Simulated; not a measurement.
# C₃H₉GeNO: a spread of methods and bases, part 2 of 2

Gaussian basis; the settings change from run to run. Earlier steps stand in the parts before.

## 7. BLYP/cc-pVDZ

Options: coordinates scaled by 0.92, D3(BJ) with three-body dispersion.

Contents of in.yaml:

```yaml
crystal:
  periodic: [false, false, false]
  atoms:
    - {symbol: C, position_ang: [-0.564323, -0.880606, 1.507066]}
    - {symbol: C, position_ang: [-0.137696, -0.216188, 0.357968]}
    - {symbol: C, position_ang: [0.482002, -1.082165, -0.545874]}
    - {symbol: O, position_ang: [0.686728, 0.721242, 0.719205]}
    - {symbol: Ge, position_ang: [1.023620, 2.153154, -0.020249]}
    - {symbol: N, position_ang: [0.037390, 2.038007, -1.379614]}
    - {symbol: H, position_ang: [-1.222985, -1.605208, 1.278595]}
    - {symbol: H, position_ang: [0.221990, -1.297538, 1.974503]}
    - {symbol: H, position_ang: [-1.002515, -0.237738, 2.141711]}
    - {symbol: H, position_ang: [-0.951044, 0.194292, -0.085187]}
    - {symbol: H, position_ang: [-0.146546, -1.813077, -0.832267]}
    - {symbol: H, position_ang: [0.788846, -0.589048, -1.365989]}
    - {symbol: H, position_ang: [1.286408, -1.504675, -0.115432]}
    - {symbol: H, position_ang: [-0.518816, 1.335806, -1.620038]}
    - {symbol: H, position_ang: [-0.003209, 2.737006, -1.987351]}
basis:
  gaussian: {orbitals: cc-pVDZ}
hamiltonian: {xc: {name: BLYP}, dispersion: d3bjatm}
output: {forces: true}
```

Command:

```console
dft run in.yaml --threads 4 --pin off --events-out ev --progress --plain --max-ram 11315MiB
```

The log of the run (excerpt; [...] marks lines left out):

```text
Functional definition: BLYP
  name "BLYP"
  cite "Becke, Phys. Rev. A 38, 3098 (1988) doi:10.1103/PhysRevA.38.3098"
  cite "Lee, Yang & Parr, Phys. Rev. B 37, 785 (1988) doi:10.1103/PhysRevB.37.785"
[...]
1770 factors; their error is unknown
[...]
mean field -63307.74607841 eV, -2326.5167568499 hartree, gradient 3.2e-5 eV, S^2 0.000000; 0 other end points of the search recorded, 0 dependent functions left out
[...]
reference -63307.74641189 eV, -2326.5167691052 hartree; 37, 37 occupied and 105, 105 virtual orbitals, 1770 factors
Total energy: -63308.55347892 eV, -2326.5464282717 hartree
Atom 0 at    -0.564323    -0.880606     1.507066 Å, force    -0.792929    -0.696543     0.770108 eV/Å
Atom 1 at    -0.137696    -0.216188     0.357968 Å, force    -1.221787    -0.753910    -0.441594 eV/Å
Atom 2 at     0.482002    -1.082165    -0.545874 Å, force     0.160262    -0.715347    -0.951457 eV/Å
[...]
Atom 5 at     0.037390     2.038007    -1.379614 Å, force     0.117682    -0.235079     0.217211 eV/Å
Atom 6 at    -1.222985    -1.605208     1.278595 Å, force    -2.949327    -3.267623    -0.821681 eV/Å
Atom 7 at     0.221990    -1.297538     1.974503 Å, force     3.450869    -1.885495     2.165929 eV/Å
Atom 8 at    -1.002515    -0.237738     2.141711 Å, force    -1.981227     2.779551     2.946580 eV/Å
Atom 9 at    -0.951044     0.194292    -0.085187 Å, force    -3.685976     1.700827    -1.987550 eV/Å
Atom 10 at    -0.146546    -1.813077    -0.832267 Å, force    -2.661564    -3.306963    -1.375854 eV/Å
Atom 11 at     0.788846    -0.589048    -1.365989 Å, force     1.415526     2.022534    -3.703611 eV/Å
Atom 12 at     1.286408    -1.504675    -0.115432 Å, force     3.620653    -1.933559     1.826349 eV/Å
Atom 13 at    -0.518816     1.335806    -1.620038 Å, force    -3.424543    -4.248253    -1.538290 eV/Å
Atom 14 at    -0.003209     2.737006    -1.987351 Å, force    -0.249326     4.248232    -3.694904 eV/Å
Dipole moment:    -0.368736    -0.155235    -0.409749 e Å
```

Wall time 1.9 s (4 threads of Arm Neoverse V2, shared host).

Largest force 8.475 eV/Å, dipole 2.75 D.

## 8. B97M-V/6-31G*

Contents of in.yaml:

```yaml
crystal:
  periodic: [false, false, false]
  atoms:
    - {symbol: C, position_ang: [-0.613394, -0.957180, 1.638116]}
    - {symbol: C, position_ang: [-0.149670, -0.234987, 0.389096]}
    - {symbol: C, position_ang: [0.523915, -1.176266, -0.593341]}
    - {symbol: O, position_ang: [0.746443, 0.783958, 0.781745]}
    - {symbol: Ge, position_ang: [1.112630, 2.340385, -0.022010]}
    - {symbol: N, position_ang: [0.040642, 2.215225, -1.499581]}
    - {symbol: H, position_ang: [-1.329331, -1.744791, 1.389777]}
    - {symbol: H, position_ang: [0.241294, -1.410367, 2.146199]}
    - {symbol: H, position_ang: [-1.089690, -0.258410, 2.327947]}
    - {symbol: H, position_ang: [-1.033744, 0.211187, -0.092594]}
    - {symbol: H, position_ang: [-0.159289, -1.970736, -0.904638]}
    - {symbol: H, position_ang: [0.857441, -0.640270, -1.484771]}
    - {symbol: H, position_ang: [1.398270, -1.635517, -0.125469]}
    - {symbol: H, position_ang: [-0.563930, 1.451963, -1.760910]}
    - {symbol: H, position_ang: [-0.003488, 2.975006, -2.160164]}
basis:
  gaussian: {orbitals: "6-31G*"}
hamiltonian: {xc: {name: B97M-V}}
```

Launched as before.

The log of the run (excerpt; [...] marks lines left out):

```text
Functional definition: B97M-V
  name "B97M-V"
  cite "Mardirossian & Head-Gordon, J. Chem. Phys. 142, 074111 (2015) doi:10.1063/1.4907719"
  cite "Becke, J. Chem. Phys. 107, 8554 (1997) doi:10.1063/1.475007"
  cite "Vydrov & Van Voorhis, J. Chem. Phys. 133, 244103 (2010) doi:10.1063/1.3521275"
  # Of w^i u^j: cxij and so on, Table III.
[...]
  gx(w, u) = cx00 + cx01*u + cx02*u^2 + (cx10 + cx11*u)*w
  gss(w, u) = css00 + css02*u^2 + css10*w + (css32*w^3 + css42*w^4)*u^2
  gos(w, u) = cos00 + cos01*u + cos03*u^3 + cos10*w + cos32*w^3*u^2
[...]
      + integral(e_c_pw_mod_opposite_spin*gos(b97_w_opposite, b97_u_opposite)) + vv10(b, c)
1575 factors; their error is unknown
[...]
mean field -63294.73266936 eV, -2326.0385228883 hartree, gradient 4.3e-5 eV, S^2 0.000000; 0 other end points of the search recorded, 0 dependent functions left out
reference -63294.73272200 eV, -2326.0385248227 hartree; 37, 37 occupied and 91, 91 virtual orbitals, 1575 factors
Total energy: -63294.73272200 eV, -2326.0385248227 hartree
```

It took 7 s on 4 threads of Arm Neoverse V2, shared host; peak memory 0.29 GiB.

## 9. B3LYP/6-31G*

Options: coordinates scaled by 0.96, D3(BJ) dispersion, high accuracy.

Contents of in.yaml:

```yaml
crystal:
  periodic: [false, false, false]
  atoms:
    - {symbol: C, position_ang: [-0.588858, -0.918893, 1.572591]}
    - {symbol: C, position_ang: [-0.143683, -0.225588, 0.373532]}
    - {symbol: C, position_ang: [0.502959, -1.129215, -0.569607]}
    - {symbol: O, position_ang: [0.716586, 0.752600, 0.750475]}
    - {symbol: Ge, position_ang: [1.068125, 2.246769, -0.021130]}
    - {symbol: N, position_ang: [0.039016, 2.126616, -1.439597]}
    - {symbol: H, position_ang: [-1.276158, -1.675000, 1.334186]}
    - {symbol: H, position_ang: [0.231642, -1.353952, 2.060351]}
    - {symbol: H, position_ang: [-1.046103, -0.248074, 2.234829]}
    - {symbol: H, position_ang: [-0.992394, 0.202739, -0.088890]}
    - {symbol: H, position_ang: [-0.152917, -1.891907, -0.868453]}
    - {symbol: H, position_ang: [0.823143, -0.614659, -1.425380]}
    - {symbol: H, position_ang: [1.342339, -1.570096, -0.120451]}
    - {symbol: H, position_ang: [-0.541373, 1.393884, -1.690474]}
    - {symbol: H, position_ang: [-0.003348, 2.856006, -2.073758]}
basis:
  gaussian: {orbitals: "6-31G*"}
hamiltonian: {xc: {name: B3LYP}, dispersion: d3bj}
accuracy: high
output: {forces: true}
```

The command is unchanged.

The log of the run (excerpt; [...] marks lines left out):

```text
Functional definition: B3LYP
  name "B3LYP"
  cite "Stephens, Devlin, Chabalowski & Frisch, J. Phys. Chem. 98, 11623 (1994) doi:10.1021/j100096a001"
  cite "Becke, Phys. Rev. A 38, 3098 (1988) doi:10.1103/PhysRevA.38.3098"
  cite "Lee, Yang & Parr, Phys. Rev. B 37, 785 (1988) doi:10.1103/PhysRevB.37.785"
  cite "Vosko, Wilk & Nusair, Can. J. Phys. 58, 1200 (1980) doi:10.1139/p80-159"
[...]
2956 factors; integrals over basis functions are off by at most 8.4e-9 eV
[...]
mean field -63306.86364757 eV, -2326.4843281147 hartree, gradient 7.7e-8 eV, S^2 0.000000; 0 other end points of the search recorded, 0 dependent functions left out
[...]
reference -63306.86368876 eV, -2326.4843296285 hartree; 37, 37 occupied and 91, 91 virtual orbitals, 2956 factors
Total energy: -63307.49668274 eV, -2326.5075917283 hartree
[...]
Atom 5 at     0.039016     2.126616    -1.439597 Å, force     0.022190    -0.122973     0.061381 eV/Å
Atom 6 at    -1.276158    -1.675000     1.334186 Å, force    -1.203947    -1.333933    -0.324130 eV/Å
Atom 7 at     0.231642    -1.353952     2.060351 Å, force     1.391670    -0.769072     0.890677 eV/Å
Atom 8 at    -1.046103    -0.248074     2.234829 Å, force    -0.805748     1.129500     1.206763 eV/Å
Atom 9 at    -0.992394     0.202739    -0.088890 Å, force    -1.470350     0.676181    -0.787450 eV/Å
Atom 10 at    -0.152917    -1.891907    -0.868453 Å, force    -1.075836    -1.353121    -0.567791 eV/Å
Atom 11 at     0.823143    -0.614659    -1.425380 Å, force     0.582758     0.824982    -1.507529 eV/Å
Atom 12 at     1.342339    -1.570096    -0.120451 Å, force     1.469505    -0.785750     0.729929 eV/Å
Atom 13 at    -0.541373     1.393884    -1.690474 Å, force    -1.430928    -1.812861    -0.620778 eV/Å
Atom 14 at    -0.003348     2.856006    -2.073758 Å, force    -0.078165     1.832968    -1.548701 eV/Å
Dipole moment:    -0.352725    -0.124020    -0.417139 e Å
```

It took 7.5 s on 4 threads of Arm Neoverse V2, shared host; peak memory 0.7 GiB.

Largest force 3.428 eV/Å, dipole 2.69 D.

## 10. MP2/def2-SVPD

Set apart from the defaults: multiplicity 3, restricted open-shell orbitals, atoms shaken by 0.15 Å, density fitting with def2-universal-jkfit.

Contents of in.yaml:

```yaml
crystal:
  periodic: [false, false, false]
  atoms:
    - {symbol: C, position_ang: [-0.785029, -0.829939, 1.681205]}
    - {symbol: C, position_ang: [-0.442712, -0.264025, 0.336846]}
    - {symbol: C, position_ang: [0.654581, -0.926888, -0.577003]}
    - {symbol: O, position_ang: [0.819092, 0.575267, 0.708419]}
    - {symbol: Ge, position_ang: [1.061374, 2.293243, 0.264847]}
    - {symbol: N, position_ang: [-0.172614, 2.301764, -1.531552]}
    - {symbol: H, position_ang: [-1.358755, -1.768352, 1.493108]}
    - {symbol: H, position_ang: [0.083304, -1.436717, 2.323907]}
    - {symbol: H, position_ang: [-1.092267, -0.353246, 2.225946]}
    - {symbol: H, position_ang: [-0.903178, 0.120052, 0.090097]}
    - {symbol: H, position_ang: [-0.005324, -1.883316, -0.922675]}
    - {symbol: H, position_ang: [0.765136, -0.684865, -1.430681]}
    - {symbol: H, position_ang: [1.566344, -1.786136, -0.116671]}
    - {symbol: H, position_ang: [-0.602597, 1.104832, -2.031672]}
    - {symbol: H, position_ang: [0.140954, 3.096092, -2.048667]}
basis:
  gaussian: {orbitals: def2-SVPD, fitting: {mean_field: def2-universal-jkfit}}
magnetization: {spin_polarized: false, initial_magnetization: 2}
hamiltonian: {xc: {name: HF}}
correlation: {method: mp2}
output: {forces: true}
```

Same command.

The log of the run (excerpt; [...] marks lines left out):

```text
Functional definition: HF
  name "HF"
  cite "Fock, Z. Phys. 61, 126 (1930) doi:10.1007/BF01340294"
  parent pbe
[...]
807 factors; integrals over basis functions are off by at most 4.0e-1 eV
[...]
mean field -63192.20086195 eV, -2322.2705484644 hartree, gradient 1.6e-6 eV, S^2 2.000000; 12 other end points of the search recorded, 0 dependent functions left out
[...]
14 core orbitals not correlated: weight in the atoms' cores, before any rotation towards them, 1.000 or more for the frozen orbitals, at most 0.000 for the correlated occupied ones
reference -63192.20086195 eV, -2322.2705484644 hartree; 24, 22 occupied and 175, 177 virtual orbitals, 807 factors
second order -28.25324220 eV of doubles, -0.14209664 eV of singles
[...]
Total energy: -63220.59620078 eV, -2323.3140579196 hartree
Atom 0 at    -0.785029    -0.829939     1.681205 Å, force    12.693241   -21.566079   -18.042224 eV/Å
[...]
Atom 5 at    -0.172614     2.301764    -1.531552 Å, force    -2.430241    -5.598193     0.439569 eV/Å
Atom 6 at    -1.358755    -1.768352     1.493108 Å, force    -0.727834     0.726872     0.255740 eV/Å
Atom 7 at     0.083304    -1.436717     2.323907 Å, force    -1.302574     2.036436    -2.246920 eV/Å
Atom 8 at    -1.092267    -0.353246     2.225946 Å, force   -11.730547    17.629460    18.893178 eV/Å
Atom 9 at    -0.903178     0.120052     0.090097 Å, force   -48.214978    40.085086   -26.729439 eV/Å
Atom 10 at    -0.005324    -1.883316    -0.922675 Å, force     0.804820     0.557378     0.051660 eV/Å
Atom 11 at     0.765136    -0.684865    -1.430681 Å, force     2.480006     5.097032   -11.793440 eV/Å
Atom 12 at     1.566344    -1.786136    -0.116671 Å, force    -2.631570     3.783888    -0.885148 eV/Å
Atom 13 at    -0.602597     1.104832    -2.031672 Å, force     2.067503     5.159717     0.959122 eV/Å
Atom 14 at     0.140954     3.096092    -2.048667 Å, force     0.043989     0.423260    -2.009429 eV/Å
Dipole moment:    -0.593712    -0.109638    -0.666002 e Å
```

It took 54 s on 4 threads of Arm Neoverse V2, shared host; peak memory 0.83 GiB.

Largest force 72.473 eV/Å, dipole 4.32 D.

## 11. All runs side by side

```csv
level,charge,multiplicity,geometry,functions,energy (eV),time
r2SCAN0/cc-pVDZ,0,1,relaxed,142,-63308.145,3.8 s
PBE0/6-31G*,0,1,relaxed,128,-63291.341,1.2 s
rPW86-PBE/pcseg-2,1,2,shaken,319,-63346.104,31 s
r2SCAN/def2-TZVPD,0,1,relaxed,323,-63312.944,8 s
LC-wPBE/aug-pcseg-2,0,1,relaxed,496,-63306.709,15 s
BLYP/cc-pVDZ,0,1,scaled,142,-63308.553,1.9 s
B97M-V/6-31G*,0,1,relaxed,128,-63294.733,7 s
B3LYP/6-31G*,0,1,scaled,128,-63307.497,7.5 s
MP2/def2-SVPD,0,3,shaken,213,-63220.596,54 s
```

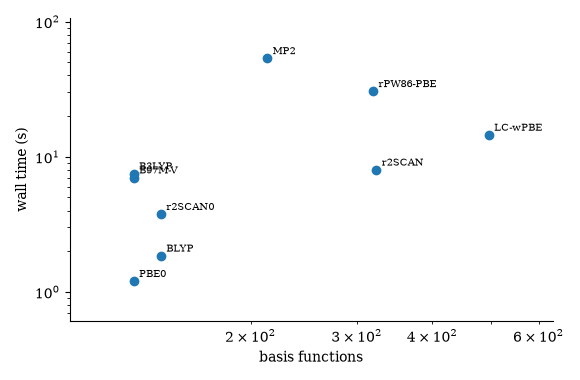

Wall time against the number of basis functions (shared host).

## 12. Outcome

This closing draws on all 2 parts.

| quantity | value |
| --- | --- |
| runs | 9 |
| quickest | PBE0/6-31G*, 1.2 s |
| slowest | MP2/def2-SVPD, 54 s |
| spread of total energies, same state and geometry | 21.6 eV |

MP2/def2-SVPD took 45 times as long as PBE0/6-31G*. The jobs differ in tasks and options as well as level. Total energies at one charge and spin differ by 22 eV between levels, so only differences within one level mean anything. At the PBE0-D4/def2-TZVP geometry and in the same state, the sound runs without point charges leave forces up to 0.38 eV/Å (LC-wPBE/aug-pcseg-2), against 8.5 eV/Å where the atoms were moved.
